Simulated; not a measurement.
# LuSc4O: what a guessed cell relaxes into, part 2 of 3

Where does this trial cell of LuSc4O go when cell and atoms are let free?

DFT PBE, scalar-relativistic, plane waves, PAW. The steps go on from the part before.

## (3) Rough relaxation on the coarse mesh

Input file input.yaml:

```yaml
crystal:
  lattice:
    - [0.0, 3.68323343, 3.68323343]
    - [3.68323343, 0.0, 3.68323343]
    - [3.68323343, 3.68323343, 0.0]
  atoms:
    - { symbol: Lu, position: [0.25, 0.25, 0.25] }
    - { symbol: Sc, position: [0.62494767, 0.125157, 0.62494767] }
    - { symbol: Sc, position: [0.62494767, 0.62494767, 0.62494767] }
    - { symbol: Sc, position: [0.125157, 0.62494767, 0.62494767] }
    - { symbol: Sc, position: [0.62494767, 0.62494767, 0.125157] }
    - { symbol: O, position: [0.0, 0.0, 0.0] }
basis:
  ecutwfc: 420
kpoints:
  mp_grid: { grid: [4, 4, 4] }
hamiltonian:
  xc: pbe
scf:
  occupations: { method: gaussian, width: 0.1 }
  lower_state_search: "off"
output:
  forces: true
  stress: true
  eigenvalues: true
relax:
  adjacent_minimum: "off"
  f_tol: 0.04
  max_steps: 70
  cell: { stress_tol: 0.4 }
```

Command:

```
$ dft run input.yaml --threads 1 --pin off --max-ram 2560MiB --backend cpu --events-out ev --progress --plain --runs-dir out
```

Standard output:

```text
Warning: RAYON_NUM_THREADS=1 ignored (pool sized by the plan → 1); use --threads N
Engine: dft, x86_64-unknown-linux-gnu
Pseudopotentials: kind: paw
Pseudopotential: Lu, paw, valence charge 25, recommended cutoff 420 eV (normal), Lu.paw
Pseudopotential: Sc, paw, valence charge 11, recommended cutoff 420 eV (normal), Sc.paw
Pseudopotential: O, paw, valence charge 6, recommended cutoff 420 eV (normal), O.paw
Functional definition: PBE
  parameter kappa = 0.804
  parameter beta = 0.06672455060314922
  exchange = pbe_x(kappa = kappa, mu = beta*pi^2/3)
  correlation = pbe_c(beta = beta)
Crystal: 6 atoms, lattice volume = 99.935 Å³
Basis set: ecut = 420 eV, 1917 PW (Γ), exchange–correlation on 72×72×72 points (8 copies of the dense FFT grid, shifted against one another)
Bands: 45, of which v1, the nominal top of the filled ones, is band 38 counted from 1 (37 counted from 0)
Symmetry: 24 space group operations
Space group: F-43m (ITA 216), of the structure as read, at distance tolerance 4.6e-5 Å
k-points: 8 of 64 (time reversal used)
Non-local potential: Lu, projectors of the file, l = 0: 3, l = 1: 2, l = 2: 2, l = 3: 3
Non-local potential: Sc, projectors of the file, l = 0: 3, l = 1: 2, l = 2: 3, l = 3: 1
Non-local potential: O, projectors of the file, l = 0: 2, l = 1: 2, l = 2: 1
PAW form: soft (Blöchl's): semilocal exchange-correlation on the pseudo side does not see the compensation charge
PAW one-centre angular grid: Lu, 590 points (default); XC on 64 Gauss nodes
PAW one-centre angular grid: Sc, 590 points (default); XC on 64 Gauss nodes
PAW one-centre angular grid: O, 110 points (default); XC on 64 Gauss nodes
Initial density: superposition of atomic densities (neutral atoms: chi_scale 0, normalization atom), corrected by the library's trained network
Initial wavefunctions: pseudopotential atomic-orbital guess
Functional: x = pbe(κ = 0.804, μ = 0.2195149727645171), c = pbe(β = 0.06672455060314922)
SCF iter   1: F=—  HF=-23834.099526 eV  |F-HF|=—  |Δ(HF+E_count)|=         —  Δρ=1.20e-2  dr2=2.12e-1  ethr=1.77e-3  ⟨swp⟩=8.0  Hψ=1515  notcnv=0
preconditioner: auto → Kerker (q_TF=auto, 2.601 Å⁻¹)  [metal: Δε(μ)=0.034 eV  Ē_g=15.655 eV  σ=0.100 eV  W_gap=0.19  n_scr=26 (ndim 8)  ℏωp=29.9 eV  f_vac=0.000  D(μ)=12.12/eV (n_scr^D=168)]
SCF iter   2: F=—  HF=-23834.081454 eV  |F-HF|=—  |Δ(HF+E_count)|=   1.81e-2  Δρ=6.09e-3  dr2=5.36e-2  ethr=2.82e-4  ⟨swp⟩=1.9  Hψ=596  notcnv=0  defer=1
SCF iter   3: F=—  HF=-23834.075880 eV  |F-HF|=—  |Δ(HF+E_count)|=   5.57e-3  Δρ=1.80e-3  dr2=6.03e-3  ethr=7.15e-5  ⟨swp⟩=2.0  Hψ=514  notcnv=0  defer=1
SCF iter   4: F=—  HF=-23834.076394 eV  |F-HF|=—  |Δ(HF+E_count)|=   5.15e-4  Δρ=1.31e-3  dr2=1.59e-3  ethr=8.04e-6  ⟨swp⟩=2.9  Hψ=714  notcnv=0  defer=1
SCF iter   5: F=—  HF=-23834.075106 eV  |F-HF|=—  |Δ(HF+E_count)|=   1.29e-3  Δρ=5.23e-4  dr2=2.82e-4  ethr=2.11e-6  ⟨swp⟩=3.0  Hψ=817  notcnv=0  defer=3
SCF iter   6: F=—  HF=-23834.075038 eV  |F-HF|=—  |Δ(HF+E_count)|=   6.80e-5  Δρ=1.55e-4  dr2=2.61e-5  ethr=3.76e-7  ⟨swp⟩=2.1  Hψ=583  notcnv=0  defer=3
SCF iter   7: F=—  HF=-23834.075058 eV  |F-HF|=—  |Δ(HF+E_count)|=   2.08e-5  Δρ=5.88e-5  dr2=3.69e-6  ethr=3.48e-8  ⟨swp⟩=2.0  Hψ=637  notcnv=0  defer=3
SCF iter   8: F=—  HF=-23834.075058 eV  |F-HF|=—  |Δ(HF+E_count)|=   1.25e-7  Δρ=9.78e-6  dr2=8.91e-8  ethr=1.33e-10  ⟨swp⟩=10.6  Hψ=2379  notcnv=0
SCF iter   9: F=-23834.075058 eV  HF=-23834.075058 eV  |F-HF|=1.26e-8  |Δ(HF+E_count)|=   2.42e-8  Δρ=3.43e-6  dr2=1.15e-8  ethr=1.19e-10  ⟨swp⟩=5.2  Hψ=1534  notcnv=0
SCF 1 converged in 9 iterations: F = -23834.075058 eV  dr2 = 1.15e-8
relax step   1: F+E_penalty+E_count = -23834.07505825 eV  Δ(F+E_penalty+E_count) = +0.000e0 eV  max|allowed force component| = 7.494e-2 eV/Å  Δτ_max = 0.0000 Å  P = +27.447 GPa  Ω = 99.935 Å³  (9 SCF iters, dr2 threshold 1.00e-7 eV, accepted)
Crystal: 6 atoms, lattice volume = 115.275 Å³
Basis set: ecut = 420 eV, 2229 PW (Γ), exchange–correlation on 72×72×72 points (8 copies of the dense FFT grid, shifted against one another)
Initial density: handed on by an earlier stage of this run
Initial wavefunctions: those handed on with the density
SCF iter   1: F=—  HF=-23836.789401 eV  |F-HF|=—  |Δ(HF+E_count)|=         —  Δρ=4.64e-2  dr2=4.86e0  ethr=3.10e-3  ⟨swp⟩=12.0  Hψ=1973  notcnv=0
preconditioner: auto → Kerker (q_TF=auto, 2.540 Å⁻¹)  [metal: Δε(μ)=0.031 eV  Ē_g=5.098 eV  σ=0.100 eV  W_gap=0.17  n_scr=26 (ndim 8)  ℏωp=20.5 eV  f_vac=0.000  D(μ)=13.22/eV (n_scr^D=168)]
SCF iter   2: F=—  HF=-23836.222291 eV  |F-HF|=—  |Δ(HF+E_count)|=   5.67e-1  Δρ=1.53e-2  dr2=9.89e-1  ethr=3.10e-3  ⟨swp⟩=3.1  Hψ=767  notcnv=0  defer=7
SCF iter   3: F=—  HF=-23836.063390 eV  |F-HF|=—  |Δ(HF+E_count)|=   1.59e-1  Δρ=6.84e-3  dr2=1.09e-1  ethr=1.32e-3  ⟨swp⟩=3.1  Hψ=555  notcnv=0  defer=7
SCF iter   4: F=—  HF=-23836.059941 eV  |F-HF|=—  |Δ(HF+E_count)|=   3.45e-3  Δρ=5.62e-3  dr2=5.34e-2  ethr=1.45e-4  ⟨swp⟩=3.4  Hψ=1099  notcnv=0  defer=5
SCF iter   5: F=—  HF=-23836.029117 eV  |F-HF|=—  |Δ(HF+E_count)|=   3.08e-2  Δρ=2.42e-3  dr2=9.33e-3  ethr=7.11e-5  ⟨swp⟩=3.0  Hψ=741  notcnv=0  defer=5
SCF iter   6: F=—  HF=-23836.027247 eV  |F-HF|=—  |Δ(HF+E_count)|=   1.87e-3  Δρ=1.28e-3  dr2=1.92e-3  ethr=1.24e-5  ⟨swp⟩=3.0  Hψ=797  notcnv=0  defer=5
SCF iter   7: F=—  HF=-23836.026788 eV  |F-HF|=—  |Δ(HF+E_count)|=   4.59e-4  Δρ=3.15e-4  dr2=1.98e-4  ethr=2.56e-6  ⟨swp⟩=3.0  Hψ=651  notcnv=0  defer=5
SCF iter   8: F=—  HF=-23836.026800 eV  |F-HF|=—  |Δ(HF+E_count)|=   1.28e-5  Δρ=1.22e-4  dr2=1.69e-5  ethr=2.64e-7  ⟨swp⟩=3.2  Hψ=890  notcnv=0  defer=5
SCF iter   9: F=—  HF=-23836.026802 eV  |F-HF|=—  |Δ(HF+E_count)|=   1.45e-6  Δρ=4.82e-5  dr2=3.32e-6  ethr=2.25e-8  ⟨swp⟩=2.4  Hψ=568  notcnv=0  defer=5
SCF iter  10: F=-23836.026801 eV  HF=-23836.026802 eV  |F-HF|=2.06e-7  |Δ(HF+E_count)|=   2.58e-7  Δρ=1.17e-5  dr2=1.41e-7  ethr=8.00e-10  ⟨swp⟩=11.9  Hψ=2635  notcnv=0
SCF 2 converged in 10 iterations: F = -23836.026801 eV  dr2 = 1.41e-7
relax step   2: F+E_penalty+E_count = -23836.02680140 eV  Δ(F+E_penalty+E_count) = -1.952e0 eV  max|allowed force component| = 1.065e-1 eV/Å  Δτ_max = 0.0024 Å  P = +14.622 GPa  Ω = 115.275 Å³  energy of the carried Pulay correction = -1.496e-2 eV  (10 SCF iters, dr2 threshold 6.00e-7 eV, accepted)
Crystal: 6 atoms, lattice volume = 132.108 Å³
Basis set: ecut = 420 eV, 2637 PW (Γ), exchange–correlation on 72×72×72 points (8 copies of the dense FFT grid, shifted against one another)
SCF iter   1: F=—  HF=-23837.706942 eV  |F-HF|=—  |Δ(HF+E_count)|=         —  Δρ=4.32e-2  dr2=4.78e0  ethr=3.10e-3  ⟨swp⟩=11.0  Hψ=1903  notcnv=0
preconditioner: auto → Kerker (q_TF=auto, 2.483 Å⁻¹)  [metal: Δε(μ)=0.027 eV  Ē_g=4.984 eV  σ=0.100 eV  W_gap=0.15  n_scr=26 (ndim 8)  ℏωp=19.1 eV  f_vac=0.000  D(μ)=16.29/eV (n_scr^D=258)]
SCF iter   2: F=—  HF=-23837.164907 eV  |F-HF|=—  |Δ(HF+E_count)|=   5.42e-1  Δρ=1.31e-2  dr2=8.14e-1  ethr=3.10e-3  ⟨swp⟩=3.2  Hψ=728  notcnv=0  defer=7
SCF iter   3: F=—  HF=-23837.063419 eV  |F-HF|=—  |Δ(HF+E_count)|=   1.01e-1  Δρ=7.20e-3  dr2=8.58e-2  ethr=1.09e-3  ⟨swp⟩=3.2  Hψ=649  notcnv=0  defer=7
SCF iter   4: F=—  HF=-23837.049998 eV  |F-HF|=—  |Δ(HF+E_count)|=   1.34e-2  Δρ=3.51e-3  dr2=4.23e-2  ethr=1.14e-4  ⟨swp⟩=3.1  Hψ=707  notcnv=0  defer=6
SCF iter   5: F=—  HF=-23837.028902 eV  |F-HF|=—  |Δ(HF+E_count)|=   2.11e-2  Δρ=2.85e-3  dr2=1.85e-2  ethr=5.64e-5  ⟨swp⟩=3.0  Hψ=911  notcnv=0  defer=6
SCF iter   6: F=—  HF=-23837.028318 eV  |F-HF|=—  |Δ(HF+E_count)|=   5.84e-4  Δρ=2.93e-3  dr2=1.57e-2  ethr=2.47e-5  ⟨swp⟩=2.5  Hψ=522  notcnv=0  defer=6
SCF iter   7: F=—  HF=-23837.027271 eV  |F-HF|=—  |Δ(HF+E_count)|=   1.05e-3  Δρ=1.32e-3  dr2=2.90e-3  ethr=2.10e-5  ⟨swp⟩=2.0  Hψ=428  notcnv=0  defer=6
SCF iter   8: F=—  HF=-23837.027222 eV  |F-HF|=—  |Δ(HF+E_count)|=   4.94e-5  Δρ=6.28e-4  dr2=6.69e-4  ethr=3.86e-6  ⟨swp⟩=2.1  Hψ=458  notcnv=0  defer=6
SCF iter   9: F=—  HF=-23837.027186 eV  |F-HF|=—  |Δ(HF+E_count)|=   3.59e-5  Δρ=1.71e-4  dr2=6.24e-5  ethr=8.91e-7  ⟨swp⟩=2.5  Hψ=606  notcnv=0  defer=6
SCF iter  10: F=—  HF=-23837.027149 eV  |F-HF|=—  |Δ(HF+E_count)|=   3.65e-5  Δρ=2.56e-5  dr2=9.26e-7  ethr=8.32e-8  ⟨swp⟩=2.5  Hψ=581  notcnv=0  defer=6
SCF iter  11: F=-23837.027149 eV  HF=-23837.027149 eV  |F-HF|=9.41e-8  |Δ(HF+E_count)|=   1.27e-7  Δρ=7.85e-6  dr2=1.06e-7  ethr=8.00e-10  ⟨swp⟩=12.2  Hψ=2147  notcnv=0
SCF 3 converged in 11 iterations: F = -23837.027149 eV  dr2 = 1.06e-7
relax step   3: F+E_penalty+E_count = -23837.02714934 eV  Δ(F+E_penalty+E_count) = -1.000e0 eV  max|allowed force component| = 4.768e-2 eV/Å  Δτ_max = 0.0137 Å  P = +5.112 GPa  Ω = 132.108 Å³  energy of the carried Pulay correction = -2.913e-2 eV  (11 SCF iters, dr2 threshold 6.00e-7 eV, accepted)
[... 14 lines left out ...]
relax step   4: F+E_penalty+E_count = -23837.20361119 eV  Δ(F+E_penalty+E_count) = -1.765e-1 eV  max|allowed force component| = 4.641e-3 eV/Å  Δτ_max = 0.0095 Å  P = +0.248 GPa  Ω = 143.356 Å³  energy of the carried Pulay correction = -3.752e-2 eV  (9 SCF iters, dr2 threshold 6.00e-7 eV, accepted)
[... 14 lines left out ...]
relax step   5: F+E_penalty+E_count = -23837.39684003 eV  Δ(F+E_penalty+E_count) = -1.932e-1 eV  max|allowed force component| = 4.274e-3 eV/Å  Δτ_max = 0.0000 Å  P = +1.815 GPa  Ω = 143.356 Å³  stress off target by 1.81e0 GPa  SCF on the basis re-selected at this cell (its energy is not comparable with the rows above)  (9 SCF iters)
[... 14 lines left out ...]
relax step   6: F+E_penalty+E_count = -23837.42483448 eV  Δ(F+E_penalty+E_count) = -2.799e-2 eV  max|allowed force component| = 1.678e-3 eV/Å  Δτ_max = 0.0028 Å  P = +0.411 GPa  Ω = 147.947 Å³  energy of the carried Pulay correction = -3.514e-3 eV  (8 SCF iters, dr2 threshold 6.00e-7 eV, accepted)
[... 12 lines left out ...]
relax step   7: F+E_penalty+E_count = -23837.42512825 eV  Δ(F+E_penalty+E_count) = -2.938e-4 eV  max|allowed force component| = 1.920e-2 eV/Å  Δτ_max = 0.0016 Å  P = -0.042 GPa  Ω = 149.501 Å³  energy of the carried Pulay correction = -4.876e-3 eV  (8 SCF iters, dr2 threshold 4.21e-7 eV, accepted)
iter 1 solved again at ethr=2.46e-6 eV; its pass at ethr=3.10e-3 eV (dr2=1.85e-3 eV) is discarded
SCF iter   1: F=—  HF=-23837.429892 eV  |F-HF|=—  |Δ(HF+E_count)|=         —  Δρ=1.86e-4  dr2=1.24e-5  ethr=2.46e-6  ⟨swp⟩=3.9  Hψ=2568  notcnv=0
eigensolver tolerance schedule: the retry pair's looser diagonalisation over-reported the residual by 148.51 of it (diagonalisation noise at 0.13 of the residual, at the tolerance the schedule requests for it); recorded, not acted on — ethr = c·dr2/N_el stays at c = 1.0e-1
preconditioner: auto → Kerker (q_TF=auto, 2.432 Å⁻¹)  [metal: Δε(μ)=0.024 eV  Ē_g=4.599 eV  σ=0.100 eV  W_gap=0.13  n_scr=26 (ndim 8)  ℏωp=18.0 eV  f_vac=0.000  D(μ)=15.49/eV (n_scr^D=180)]
SCF iter   2: F=—  HF=-23837.429993 eV  |F-HF|=—  |Δ(HF+E_count)|=   1.00e-4  Δρ=8.59e-5  dr2=1.36e-6  ethr=1.65e-8  ⟨swp⟩=2.9  Hψ=779  notcnv=0
SCF iter   3: F=—  HF=-23837.430003 eV  |F-HF|=—  |Δ(HF+E_count)|=   9.94e-6  Δρ=3.44e-5  dr2=3.46e-7  ethr=1.81e-9  ⟨swp⟩=2.1  Hψ=666  notcnv=0
SCF iter   4: F=—  HF=-23837.430006 eV  |F-HF|=—  |Δ(HF+E_count)|=   3.06e-6  Δρ=1.44e-5  dr2=8.91e-8  ethr=4.61e-10  ⟨swp⟩=2.8  Hψ=715  notcnv=0
SCF iter   5: F=—  HF=-23837.430006 eV  |F-HF|=—  |Δ(HF+E_count)|=   3.72e-7  Δρ=5.53e-6  dr2=1.46e-8  ethr=1.19e-10  ⟨swp⟩=2.1  Hψ=646  notcnv=0
SCF iter   6: F=-23837.430006 eV  HF=-23837.430006 eV  |F-HF|=8.44e-10  |Δ(HF+E_count)|=   5.83e-8  Δρ=1.26e-6  dr2=1.51e-9  ethr=5.12e-12  ⟨swp⟩=8.2  Hψ=1983  notcnv=0
SCF 8 converged in 6 iterations: F = -23837.430006 eV  dr2 = 1.51e-9
relax step   8: F+E_penalty+E_count = -23837.43000602 eV  Δ(F+E_penalty+E_count) = -4.878e-3 eV  max|allowed force component| = 1.920e-2 eV/Å  Δτ_max = 0.0000 Å  P = -0.039 GPa  Ω = 149.501 Å³  stress off target by 3.87e-2 GPa  SCF on the basis re-selected at this cell (its energy is not comparable with the rows above)  (6 SCF iters)
basis re-selected at this cell: Δ(F+E_penalty+E_count) = -4.878e-3 eV, ΔP = +0.003 GPa vs the last step (what re-selecting the basis moved, of the pressure what is left beyond the Pulay correction that the steps carried, after the strain that the cell walked since its last selection, with what the two solves' SCF thresholds leave and, on support functions, any second-order correction that the steps lacked; it is no measure of the basis error at this ecutwfc). This SCF's stress stands 3.87e-2 GPa from its target on what of the cell is left free (relax.cell.stress_tol is 4.00e-1 GPa) and its largest allowed force component is 1.92e-2 eV/Å (relax.f_tol is 4.00e-2 eV/Å): within both
SCF converged after 6 iterations
Free energy (F): -23837.430006 eV
Harris-Foulkes:  -23837.430006 eV  (|F-HF|=8.44e-10)
Internal energy: -23837.352563 eV  (E = F + TS)
E sigma→0 (E₀):  -23837.391285 eV
Entropy (-TS):   -0.077443 eV (-12.907 meV/atom)
Fermi energy:    8.767003 eV
--- Per-component energies (eV) ---
  E_band       = -827.610473
  E_kinetic    = 1625.639869
  E_local      = -11626.935904  (includes V_loc(G=0)·N_el)
  E_nonlocal   = 964.453830
  E_hartree    = 4609.539036
  E_xc         = -704.043558
  E_vxc        = -861.923880  (∫ρ·V_xc dr)
  E_paw        = -11354.293321  (= ΣΔE_a)
  E_vpaw       = -147.925184  (= ΣTr[D̂ρ^β])
  E_aug_tail   = 0.002277  (compensation charges beyond the density's cutoff)
  E_ewald      = -7351.714793
  E_smearing   = -0.077443  (= −TS)
  E_closure    = 0.000000  (closes the sum)
  Σ components = -23837.430006   (vs F -23837.430006, Δ=0.00e0)
--- Forces (eV/Å), atoms counted from 1 ---
  atom   1  Lu     0.00000000    -0.00000000    -0.00000000
  atom   2  Sc     0.01919728    -0.01919728     0.01919728
  atom   3  Sc    -0.01919728    -0.01919728    -0.01919728
  atom   4  Sc    -0.01919728     0.01919728     0.01919728
  atom   5  Sc     0.01919728     0.01919728    -0.01919728
  atom   6  O     -0.00000000    -0.00000000    -0.00000000
  max |Σ_I F_I| component: 4.05e-17 eV/Å
--- Stress (GPa, compression-positive) ---
       -0.038707      -0.000000      -0.000000
       -0.000000      -0.038707      -0.000000
       -0.000000      -0.000000      -0.038707
  P = ⅓ Tr σ = -0.0387 GPa (-0.387 kbar)
--- Band table (eV; the first three rows and the last of 8) ---
  k-point 0: bands = ["-47.8444", "-40.8309", "-40.7124", "-40.7124", "-40.7124", "-19.8665", "-19.6218", "-19.6218", "-19.6218", "-19.5385", "-19.5385", "-19.2743", "-19.2743", "-19.2743", "-19.0814", "-19.0814", "-19.0814", "-18.4803", "-18.4803", "-18.4803", "-7.3125", "3.4271", "3.4271", "3.4271", "3.4352", "3.4352", "3.4352", "3.4361", "4.1745", "6.5620", "6.5620", "6.5620", "6.8469", "7.7289", "7.7289", "7.7289", "8.8472", "8.8472", "8.8472", "8.9741", "8.9741", "10.0928", "10.0928", "10.4527", "10.4527"]
  k-point 1: bands = ["-47.8444", "-40.8190", "-40.7247", "-40.7124", "-40.7124", "-19.8036", "-19.5972", "-19.5972", "-19.5932", "-19.5180", "-19.5180", "-19.3121", "-19.3121", "-19.2743", "-19.1785", "-19.0918", "-19.0918", "-18.4835", "-18.4795", "-18.4795", "-7.3099", "3.4275", "3.4277", "3.4277", "3.4344", "3.4344", "3.4351", "3.4387", "4.4811", "6.5322", "6.5926", "6.5926", "7.0019", "7.8461", "7.8461", "7.9079", "8.5727", "8.7880", "8.7880", "9.1586", "9.1586", "9.7903", "9.9968", "9.9968", "10.0886"]
  k-point 2: bands = ["-47.8444", "-40.8026", "-40.7414", "-40.7124", "-40.7124", "-19.7449", "-19.5829", "-19.5829", "-19.4908", "-19.4443", "-19.4443", "-19.3947", "-19.3947", "-19.3454", "-19.2742", "-19.1003", "-19.1003", "-18.4865", "-18.4786", "-18.4786", "-7.3074", "3.4280", "3.4283", "3.4283", "3.4336", "3.4336", "3.4349", "3.4400", "4.9862", "6.1533", "6.6121", "6.6121", "7.2806", "7.9926", "7.9926", "8.0573", "8.6476", "8.7640", "8.7640", "9.0896", "9.4099", "9.4099", "9.4761", "9.8598", "9.8598"]
  k-point 7: bands = ["-47.8444", "-40.7809", "-40.7632", "-40.7125", "-40.7125", "-19.6122", "-19.5876", "-19.5472", "-19.5407", "-19.4527", "-19.4402", "-19.4096", "-19.3991", "-19.3252", "-19.3171", "-19.1390", "-19.1378", "-18.4842", "-18.4801", "-18.4794", "-7.3059", "3.4284", "3.4287", "3.4287", "3.4330", "3.4335", "3.4339", "3.4402", "5.6985", "5.8431", "6.0984", "7.1382", "7.4420", "7.5621", "8.1418", "8.4625", "8.6351", "8.6973", "8.8604", "8.9580", "9.1988", "9.2566", "9.7970", "9.8903", "10.1018"]
--- Relaxed structure (6 steps of the walk, 6 accepted, 2 SCFs on fresh bases) ---
  F+E_penalty+E_count = -23837.43000602 eV   max|allowed force component| = 1.920e-2 eV/Å   (the final SCF, on the basis selected at the relaxed cell)
  cell:  # Å, volume = 149.5007 Å³
    - [2.4452149336756242e-33, 4.212478597633141, 4.212478597633141]
    - [4.212478597633141, 4.1150273431803864e-33, 4.212478597633141]
    - [4.212478597633141, 4.212478597633141, 2.6039310204069304e-33]
  atoms:
    - { symbol: Lu, position: [0.25, 0.25, 0.25] }
    - { symbol: Sc, position: [0.6232265996326518, 0.13032020110204467, 0.6232265996326518] }
    - { symbol: Sc, position: [0.6232265996326518, 0.6232265996326518, 0.6232265996326518] }
    - { symbol: Sc, position: [0.13032020110204467, 0.6232265996326518, 0.6232265996326518] }
    - { symbol: Sc, position: [0.6232265996326518, 0.6232265996326518, 0.13032020110204467] }
    - { symbol: O, position: [5.887250979146421e-20, -7.359017195023621e-20, -4.906004570177165e-20] }
```

Wall time 51 s (1 thread of Intel Xeon at 2.70GHz, shared host); peak memory 0.43 GiB.

Relaxation path:

```
step  energy from step 1 (eV/cell)  largest force component (eV/Å)  pressure (GPa)  volume (Å³)
   1                        0.0000                          0.0749           27.45        99.93
   2                       -1.9517                          0.1065           14.62       115.27
   3                       -2.9521                          0.0477            5.11       132.11
   4                       -3.1286                          0.0046            0.25       143.36
   5                       -3.3218                          0.0043            1.81       143.36
   6                       -3.3498                          0.0017            0.41       147.95
   7                       -3.3501                          0.0192           -0.04       149.50
   8                       -3.3549                          0.0192           -0.04       149.50
```

Step 1 is the start. Steps 5, 8 each repeat the geometry before them on a plane-wave basis chosen anew, so the energy can jump there without any move.

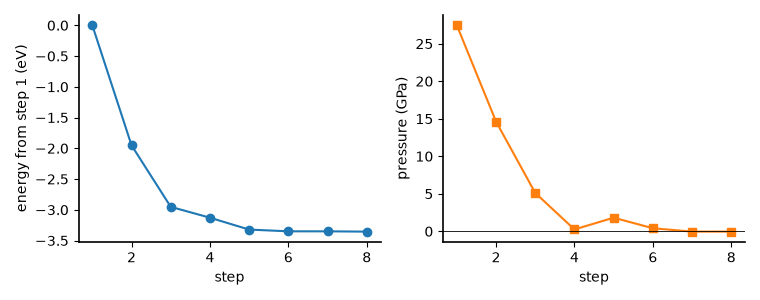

Energy and pressure along the relaxation.

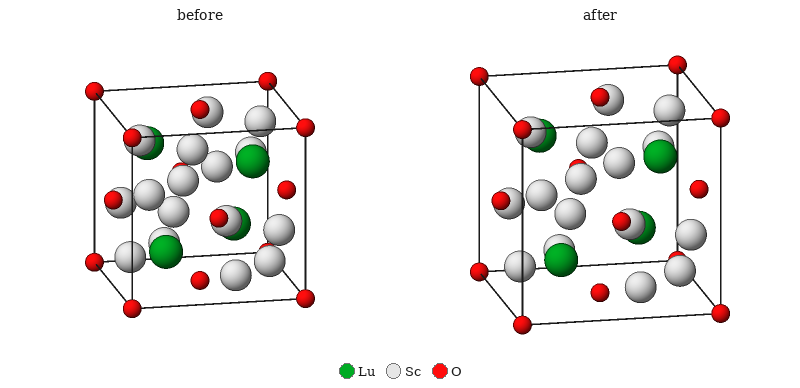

The structure before (left) and after (right) the relaxation, drawn at the same scale.

Lengths and angles in the start's conventional setting:

|  | before | after | change |
| --- | --- | --- | --- |
| a (Å) | 7.366 | 8.425 | +14.4 % |
| b (Å) | 7.366 | 8.425 | +14.4 % |
| c (Å) | 7.366 | 8.425 | +14.4 % |
| volume (Å³/atom) | 16.66 | 24.92 | +49.6 % |
| shortest distance (Å) | 2.603 | 2.936 | +12.8 % |
| space group (0.01 Å) | F-43m | F-43m | same |

Forces and stress were held to the start's 24 operations: a distortion of lower symmetry was not tested.

(Part 2 of 3 ends here.)
